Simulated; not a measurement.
## Field-gradient calculation of NbRu

The run: field-gradient calculation of NbRu (P4/mmm, 2 atoms in the cell). Method and program: DFT PBE, scalar-relativistic, plane waves, PAW, no spin polarisation.

The structure derives from an entry of the Crystallography Open Database. Figures and captions count atoms from 1; the log counts them from 0 in places.

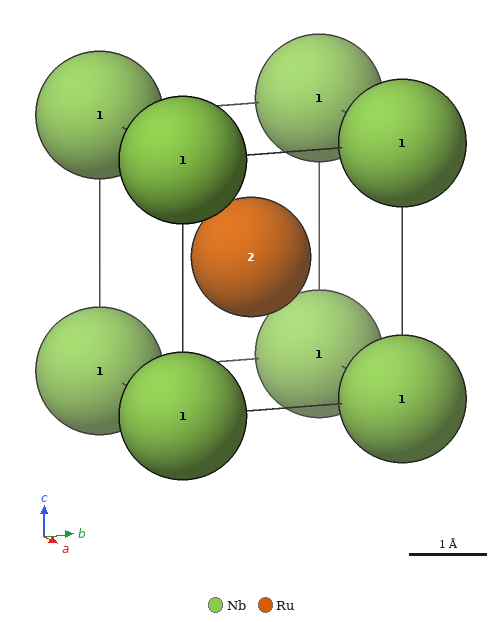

*The structure as given in the input (spheres-only view of the cell of the calculation, seen slightly off an axis; atoms are numbered from 1 in the order of the input).*

The input:
```yaml
crystal:
  lattice:
    - [3.0634879055, 0.0, 0.0]
    - [0.0, 3.0634879055, 0.0]
    - [0.0, 0.0, 3.4119783964]
  atoms:
    - { symbol: Nb, position: [0.0, 0.0, 0.0] }
    - { symbol: Ru, position: [0.5, 0.5, 0.5] }
basis:
  ecutwfc: 420
kpoints:
  mp_grid: { grid: [14, 14, 12] }
hamiltonian:
  xc: pbe
scf:
  occupations: { method: fermi_dirac, width: 0.15 }
output:
  forces: true
  stress: true
  eigenvalues: true
  efg: {}
checkpoint:
  read: start.run
  write: ck
  compress: false
  write_wavefunctions: false
  write_every: 100000
```

Machine: 1 thread of an x86-64 CPU, shared host.

Command:
```bash
dft run input.yaml --threads 1 --pin off --max-ram 2560MiB --backend cpu --events-out ev --progress --plain --runs-dir out
```

Log:
```
band count auto-derived: 20 (N_el = 29.0; filled up to band 15; 19 by the electrons, moments and atoms)
Nb, Ru: output.efg is read without spin–orbit coupling, which moves field gradients at and beside such atoms by some per cent and up to a factor of two; PAW files take it under magnetization.noncollinear and magnetization.spin_orbit
Engine: dft, x86_64-unknown-linux-gnu
Pseudopotentials: kind: paw
Pseudopotential: Nb, paw, valence charge 13, recommended cutoff 420 eV (normal), Nb.paw
Pseudopotential: Ru, paw, valence charge 16, recommended cutoff 420 eV (normal), Ru.paw
Functional definition: PBE
  parameter kappa = 0.804
  parameter beta = 0.06672455060314922
  exchange = pbe_x(kappa = kappa, mu = beta*pi^2/3)
  correlation = pbe_c(beta = beta)
Crystal: 2 atoms, lattice volume = 32.021 Å³
Basis set: ecut = 420 eV, 643 PW (Γ), exchange–correlation on 48×48×48 points (8 copies of the dense FFT grid, shifted against one another)
Bands: 20, of which v1, the nominal top of the filled ones, is band 15 counted from 1 (14 counted from 0)
Symmetry: 16 space group operations
Space group: P4/mmm (ITA 123), of the structure as read, at distance tolerance 3.2e-5 Å
k-points: 252 of 2352
Non-local potential: Nb, projectors of the file, l = 0: 3, l = 1: 2, l = 2: 2, l = 3: 1
Non-local potential: Ru, projectors of the file, l = 0: 3, l = 1: 2, l = 2: 2, l = 3: 1
PAW form: soft (Blöchl's): semilocal exchange-correlation on the pseudo side does not see the compensation charge
PAW one-centre angular grid: Nb, 590 points (default); XC on 64 Gauss nodes
PAW one-centre angular grid: Ru, 590 points (default); XC on 64 Gauss nodes
Initial density: read from a saved state, or passed on in memory by an earlier SCF of this step, an earlier step, the calling program or the single point that the run made first
Initial wavefunctions: pseudopotential atomic-orbital guess
Functional: x = pbe(κ = 0.804, μ = 0.2195149727645171), c = pbe(β = 0.06672455060314922)
iter 1 solved again at ethr=4.42e-8 eV; its pass at ethr=3.10e-3 eV (dr2=1.28e-5 eV) is discarded
SCF iter   1: F=—  HF=-10431.440925 eV  |F-HF|=—  |Δ(HF+E_count)|=         —  Δρ=3.86e-7  dr2=1.91e-11  ethr=4.42e-8  ⟨swp⟩=3.0  Hψ=35142  notcnv=0
eigensolver tolerance schedule: the retry pair's looser diagonalisation over-reported the residual by 669643.64 of it (diagonalisation noise at an unbounded share of the residual, at the tolerance the schedule requests for it); recorded, not acted on — ethr = c·dr2/N_el stays at c = 1.0e-1
preconditioner: auto → none  [metal: Δε(μ)=0.008 eV  Ē_g=5.764 eV  σ=0.150 eV  W_gap=0.01  n_scr=6 (ndim 8)  ℏωp=23.7 eV  f_vac=0.000  D(μ)=2.25/eV (n_scr^D=26)]
iter 2 did not close the SCF: its close was put off for the readings that it lacked (scf_convergence_deferred on its scf_iter line)
SCF iter   2: F=-10431.440925 eV  HF=-10431.440925 eV  |F-HF|=1.82e-12  |Δ(HF+E_count)|=  9.17e-10  Δρ=1.96e-7  dr2=5.13e-12  ethr=1.00e-12  ⟨swp⟩=3.0  Hψ=12862  notcnv=0
iter 3 did not close the SCF: its close was put off for the readings that it lacked (scf_convergence_deferred on its scf_iter line)
SCF iter   3: F=-10431.440925 eV  HF=-10431.440925 eV  |F-HF|=1.82e-12  |Δ(HF+E_count)|=  1.82e-12  Δρ=1.29e-7  dr2=2.01e-12  ethr=1.00e-12  ⟨swp⟩=1.0  Hψ=5040  notcnv=0
iter 4 did not close the SCF: its close was put off for the readings that it lacked (scf_convergence_deferred on its scf_iter line)
SCF iter   4: F=-10431.440925 eV  HF=-10431.440925 eV  |F-HF|=0.00e0  |Δ(HF+E_count)|=    0.00e0  Δρ=8.61e-8  dr2=9.26e-13  ethr=1.00e-12  ⟨swp⟩=1.0  Hψ=5040  notcnv=0
iter 5 did not close the SCF: its close was put off for the readings that it lacked (scf_convergence_deferred on its scf_iter line)
SCF iter   5: F=-10431.440925 eV  HF=-10431.440925 eV  |F-HF|=3.64e-12  |Δ(HF+E_count)|=    0.00e0  Δρ=6.50e-8  dr2=5.38e-13  ethr=1.00e-12  ⟨swp⟩=1.0  Hψ=5040  notcnv=0
SCF iter   6: F=-10431.440925 eV  HF=-10431.440925 eV  |F-HF|=0.00e0  |Δ(HF+E_count)|=  3.64e-12  Δρ=5.26e-8  dr2=3.54e-13  ethr=1.00e-12  ⟨swp⟩=1.0  Hψ=11088  notcnv=0
SCF 1 converged in 6 iterations: F = -10431.440925 eV  dr2 = 3.54e-13
  greatest PAW one-centre occupation: 0.998 electrons in one spin orbital (limit 2), on the Nb atom at site 0 (counted from 0), in its partial waves of l = 0
```

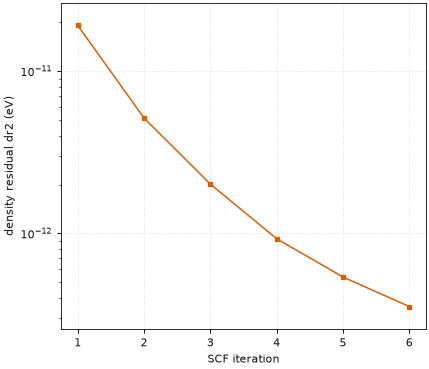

*Convergence of the self-consistent field: density residual dr2 against the SCF iteration.*

The residual falls at every step.

```
SCF converged after 6 iterations
Free energy (F): -10431.440925 eV
Harris-Foulkes:  -10431.440925 eV  (|F-HF|=0.00e0)
Internal energy: -10431.276798 eV  (E = F + TS)
E sigma→0 (E₀):  -10431.358861 eV
Entropy (-TS):   -0.164127 eV (-82.063 meV/atom)
Fermi energy:    20.444316 eV
--- Per-component energies (eV) ---
  E_band       = -147.192766
  E_kinetic    = 909.184234
  E_local      = -2088.025439  (includes V_loc(G=0)·N_el)
  E_nonlocal   = 462.052441
  E_hartree    = 675.752507
  E_xc         = -366.330164
  E_vxc        = -452.433907  (∫ρ·V_xc dr)
  E_paw        = -6534.099338  (= ΣΔE_a)
  E_vpaw       = -329.474945  (= ΣTr[D̂ρ^β])
  E_aug_tail   = -0.000166  (compensation charges beyond the density's cutoff)
  E_ewald      = -3489.810873
  E_smearing   = -0.164127  (= −TS)
  E_closure    = -0.000000  (closes the sum)
  Σ components = -10431.440925   (vs F -10431.440925, Δ=0.00e0)
--- Forces (eV/Å), atoms counted from 1 ---
  atom   1  Nb     0.00000000     0.00000000     0.00000000
  atom   2  Ru     0.00000000    -0.00000000    -0.00000000
  max |Σ_I F_I| component: 8.52e-29 eV/Å
--- Stress (GPa, compression-positive) ---
       -0.004769      -0.000000       0.000000
       -0.000000      -0.004769      -0.000000
        0.000000      -0.000000      -0.009790
  P = ⅓ Tr σ = -0.0064 GPa (-0.064 kbar)
--- PAW observables at the nuclei: V_zz in 10²¹ V/m², potentials from the cell's mean, atoms counted from 1 ---
  atom   1  Nb V_zz =    +0.277560   η = 0.0000   by run symmetry: allowed
            electrostatic potential = -6146.544364 V   contact ρ = none
  atom   2  Ru V_zz =    +3.171348   η = 0.0000   by run symmetry: allowed
            electrostatic potential = -6802.465993 V   contact ρ = none
--- Band table (eV; the first three rows and the last of 252) ---
  k-point 0: bands = ["-52.3497", "-34.9063", "-22.3589", "-22.2936", "-22.2936", "-10.8728", "-10.7105", "-10.7105", "13.1506", "14.9286", "15.1477", "18.2312", "18.2312", "19.0908", "20.7732", "22.0270", "24.0104", "24.1726", "24.1726", "27.2443"]
  k-point 1: bands = ["-52.3495", "-34.9059", "-22.3606", "-22.2931", "-22.2931", "-10.8880", "-10.7110", "-10.7110", "13.2788", "15.0214", "15.2105", "18.2536", "18.2536", "19.1268", "20.6272", "22.0137", "23.8789", "23.8789", "23.9385", "26.8759"]
  k-point 2: bands = ["-52.3490", "-34.9049", "-22.3653", "-22.2916", "-22.2916", "-10.9293", "-10.7124", "-10.7124", "13.6511", "15.2829", "15.3965", "18.3229", "18.3229", "19.2302", "20.2231", "21.9540", "23.1954", "23.1954", "23.7388", "25.9700"]
  k-point 251: bands = ["-52.3249", "-34.8009", "-22.4229", "-22.4229", "-22.3680", "-11.1687", "-11.1687", "-10.9838", "16.9657", "17.3975", "17.4039", "17.4039", "18.0139", "18.0139", "20.2142", "20.8980", "23.5053", "24.5383", "28.0222", "30.3123"]
```

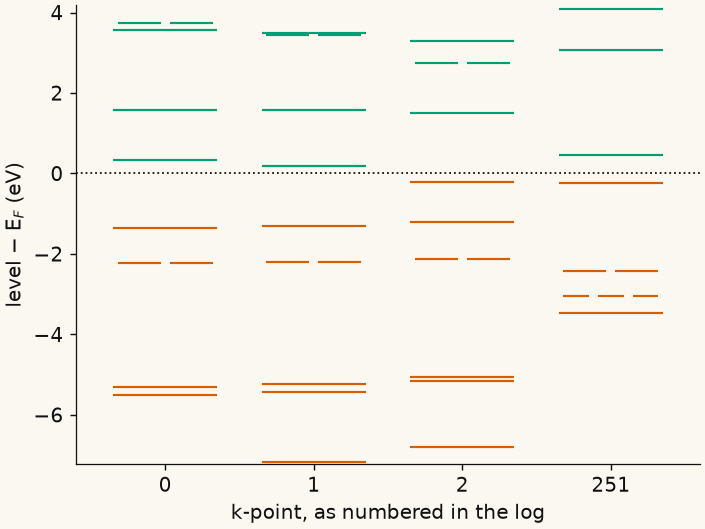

*Kohn–Sham levels near the Fermi level (dotted) at the few k-points that the log prints; levels within 0.02 eV of each other stand side by side.*

The system is metallic on the full mesh.

Results in brief:

```json
{"quantity": "outcome", "value": "converged"}
{"quantity": "space group (tolerance 0.01 Å)", "value": "P4/mmm (123)"}
{"quantity": "electrons treated", "value": "29"}
{"quantity": "free energy", "value": "−10431.4409 eV"}
{"quantity": "Fermi energy", "value": "20.444 eV"}
{"quantity": "gap on the k-point mesh", "value": "none (metallic)"}
{"quantity": "pressure", "value": "−0.01 GPa"}
{"quantity": "field gradient V_zz (10²¹ V/m²)", "value": "Nb 0.28, Ru 3.17"}
{"quantity": "largest force (length of the vector)", "value": "under 0.001 eV/Å"}
{"quantity": "wall time", "value": "12 s"}
{"quantity": "peak memory", "value": "0.59 GiB"}
```

Notes:

Results for this metal are sensitive to the k-point mesh. The program warns: the field gradients leave out spin–orbit coupling.
